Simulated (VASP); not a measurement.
# Core-hole spectrum of MnO2 (Pyrolusite), part 3 of 3

Wanted: the near-edge structure of MnO2 (Pyrolusite). The cell has space group P4_2/mnm. The start is a cell from a database of measured crystal structures.

VASP 6.6.1, plane waves and PAW; the level of theory is named at each step.

Still holding for the runs below: The magnetic state follows from one typed start and may not be the lowest. The k-mesh is coarse for a metal. Oxides and halides of Mn are often magnetic insulators, and a metal at this level, without U or exact exchange, may be an artefact.

So far. Step 3 (K edge, Wyckoff site O f, full hole, excited electron …): The smoothed xx curve reaches a tenth of its top at about 520 eV.

**4. K edge, Wyckoff site O f, no hole (continued)**

Level of this step: supercell core-hole method, PBE, no hole, spin-polarised from an antiferromagnetic start; plane waves and PAW (O, Mn_pv, O) (VASP).

From OUTCAR (step 4):

```text
 Found      8 irreducible k-points:

   NELECT =     100.0000    total number of electrons

 the core state eigenenergies are
   1-  1s   -500.5839
   2-  1s  -6418.9318  2s   -734.0968  2p   -620.3092  3s    -75.0407
   3-  1s  -6418.9322  2s   -734.0971  2p   -620.3096  3s    -75.0408
   4-  1s  -6418.9318  2s   -734.0967  2p   -620.3092  3s    -75.0407
   5-  1s  -6418.9318  2s   -734.0967  2p   -620.3092  3s    -75.0407
   6-  1s   -500.5839
   7-  1s   -500.5840
   8-  1s   -500.5840
   9-  1s   -500.5839
  10-  1s   -500.5839
  11-  1s   -500.5840
  12-  1s   -500.5840

 E-fermi :   5.3476

 spin component 1
 k-point     1 :       0.0000    0.0000    0.0000
  band No.  band energies     occupation
    ...
     47       4.2972      1.00000
     48       4.6075      1.00000
     49       4.7397      1.00000
     50       4.9089      1.00000
     51       5.1642      1.00000
     52       5.7255      0.00000
     53       6.3196      0.00000
     54       6.5045      0.00000
     55       6.5212      0.00000
     56       6.8949      0.00000
    ...

 k-point     2 :       0.3333    0.0000    0.0000
  band No.  band energies     occupation
    ...
     46       3.8179      1.00000
     47       4.1542      1.00000
     48       4.4221      1.00000
     49       4.5202      1.00000
     50       4.6168      1.00000
     51       6.3541      0.00000
     52       6.4169      0.00000
     53       6.4183      0.00000
     54       6.6288      0.00000
     55       6.9481      0.00000
    ...

 k-point     3 :       0.0000    0.0000    0.3333
  band No.  band energies     occupation
    ...
     46       3.9997      1.00000
     47       4.3418      1.00000
     48       4.3898      1.00000
     49       4.8990      1.00000
     50       4.9825      1.00000
     51       5.4653      0.00044
     52       6.0224      0.00000
     53       6.3807      0.00000
     54       6.6174      0.00000
     55       6.7187      0.00000
    ...

 k-point     4 :       0.0000    0.3333    0.0000
  band No.  band energies     occupation
    ...
     46       3.9690      1.00000
     47       3.9700      1.00000
     48       4.1992      1.00000
     49       4.3213      1.00000
     50       4.8090      1.00000
     51       6.0784      0.00000
     52       6.2893      0.00000
     53       6.3011      0.00000
     54       6.6528      0.00000
     55       6.6718      0.00000
    ...

  Total       -2.6625107     -2.6625107     -3.2363884     -0.0002407      0.0000000     -0.0000000
  in kB      -38.3766115    -38.3766115    -46.6483083     -0.0034699      0.0000000     -0.0000000
  external PRESSURE =     -41.1338438 kB  Pullay stress =       0.0000000 kB

 POSITION                                       TOTAL-FORCE (eV/Angst)
 -----------------------------------------------------------------------------------
     -0.85701      0.85701      4.30950        -0.133914      0.133914     -0.000000
     -2.19915      2.19915      4.30950         0.000000     -0.000000     -0.000000
      2.19915      2.19915      4.30950        -0.000001      0.000001     -0.000000
      0.00000      0.00000      0.00000        -0.000000      0.000000     -0.000001
      0.00000      0.00000      2.87300        -0.000000      0.000000      0.000001
     -0.85701      0.85701      1.43650        -0.133863      0.133863     -0.000000
     -1.34214      3.05616      2.87300         0.133954      0.133954      0.000042
     -1.34214      3.05616      5.74600         0.133954      0.133954     -0.000042
      0.85701      3.54129      7.18250         0.133915     -0.133915     -0.000000
      0.85701      3.54129      4.30950         0.133863     -0.133863     -0.000000
     -3.05616      1.34214      2.87300        -0.133954     -0.133954      0.000042
      1.34214      1.34214      2.87300        -0.133954     -0.133954     -0.000042
 -----------------------------------------------------------------------------------
    total drift:                               -0.000000      0.000000      0.000000

  FREE ENERGIE OF THE ION-ELECTRON SYSTEM (eV)
  ---------------------------------------------------
  free  energy   TOTEN  =       -95.9486086505 eV

  energy  without entropy=      -95.9429914344  energy(sigma->0) =      -95.94580004

[... 9 parts as in an earlier step ...]

[... 8 further parts left out ...]
```

Numbers from this step:

| Quantity | Value |
| --- | --- |
| free energy (TOTEN) | -95.9486 eV |
| energy at zero smearing | -95.9458 eV |
| Fermi energy | 5.348 eV |
| pressure | -4.113 GPa |

The imaginary dielectric function times 10^5 has structure finer than the step of the table below, so its rows give means over 2.5 eV, whole bins alone (the curve runs from 516 to 561 eV). Peaks (eV: height): xx 521.76: 59.6, 523.72: 49.5, 537.35: 59.9, 546.64: 28.5, 549.94: 18.4; zz 523.21: 71.3, 535.59: 66.5, 542.92: 20.7, 553.97: 17.3.

Smoothed further by a Gaussian, to a width of roughly 1 to 1.2 eV in all; heights scale with one over the cell volume; the energy axis is the program's own, and the fall at its high end is where NBANDS ends. The imaginary dielectric function times 10^5 by photon energy; means over each step:

```tsv
photon energy (eV)	xx	zz
517.5	0.0109	0.00176
520.0	12.6	8.61
522.5	45.5	57.6
525.0	15.2	14.7
527.5	0.202	0.163
530.0	6.83	6.24
532.5	19.6	24.7
535.0	32.7	54.9
537.5	46.3	27.4
540.0	12.4	6.84
542.5	8.00	15.2
545.0	12.0	8.53
547.5	17.5	10.5
550.0	14.3	8.59
552.5	9.02	10.6
555.0	4.54	9.42
557.5	0.00893	0.0568
```

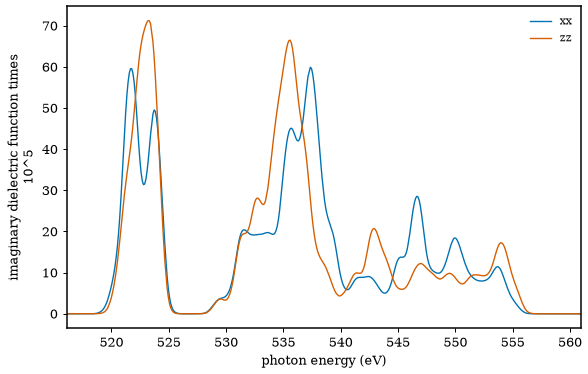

Imaginary dielectric function times 10^5, plotted against photon energy.

The smoothed xx curve reaches a tenth of its top at about 520 eV.

**5. Summary**

This step: supercell core-hole method, PBE; plane waves and PAW (VASP 6.6.1).

No new run; the numbers come from the runs before.

Core-hole runs:

```tsv
site	hole	cost (core minutes)
O f	full hole, excited electron kept	4.93
O f	no hole	4.53
```

**6. Summary of results**

```
K edge of O f, full hole, excited electron kept : xx reaches a tenth of its top at 520.13 eV on the program's axis; share within the next 5 eV of the next 20 eV: 27 %
K edge of O f, no hole                          : xx reaches a tenth of its top at 519.93 eV on the program's axis; share within the next 5 eV of the next 20 eV: 38 %
```

**Reading.** The O K edge, for light polarised along x, reaches a tenth of its top at 520.13 eV on the program's axis. That mark passes over any weaker pre-edge, and only dipole transitions enter. The electron from the core stays in the cell and fills some of the lowest empty states. Whether the program still counts those as final states wasn't checked, so features at and just under the onset are in doubt. Share of the first 20 eV of absorption that lies within 5 eV of the onset: 38 % with no hole and 27 % with full hole, excited electron kept. One site of the element was run (Wyckoff letter f). With 12 atoms and a 3×3×3 mesh the peak shapes still carry the imprint of the mesh, and the holes are close enough to feel one another. The fall at the high end is where NBANDS ends. The other core electrons stay frozen, so neither the program's energy axis nor the change of TOTEN is an excitation energy; spectra are aligned at the onset when set beside measurement. The given cell is kept, although it stands at -4.5 GPa at PBE and ENCUT = 400 eV, which holds the mismatch of the given cell with this functional and any basis-set error. The atoms weren't relaxed and carry forces of up to 0.19 eV/Å at PBE in the cell without a hole, so the numbers belong to the given coordinates, and a relaxation would change them. All of it rests on one antiferromagnetic start, which may not be the order of the real compound. Not tabulated here, as repeats of values shown or as unfit to read for their mesh, reference level or band range: core levels (K edge).

Measured cost of this study's runs, whether or not they are used above (VASP, PBE, spin-polarised, MnO2, 12 atoms, k-mesh 3×3×3, cutoff 400 eV), all on 8 MPI ranks of Intel Xeon Platinum 8488C (Sapphire Rapids), shared host:

| run | wall time |
| --- | --- |
| SCF | 23 s |
| SCF and core-level spectrum, with a core hole | 37 s |
| SCF and core-level spectrum | 34 s |

[Lines on the potential files, build, host, timing and source positions are cut from VASP's logs without a mark.]

[Logs are printed without paths, hosts, clocks, repeated set-up lines and the standing remarks that a program may print on its own settings, such as how far it seeks lower states.]

[Hosts, paths, dates, database ids (printed as entryN), source tags and the programs' standing remarks are cut or masked in the printed files.]
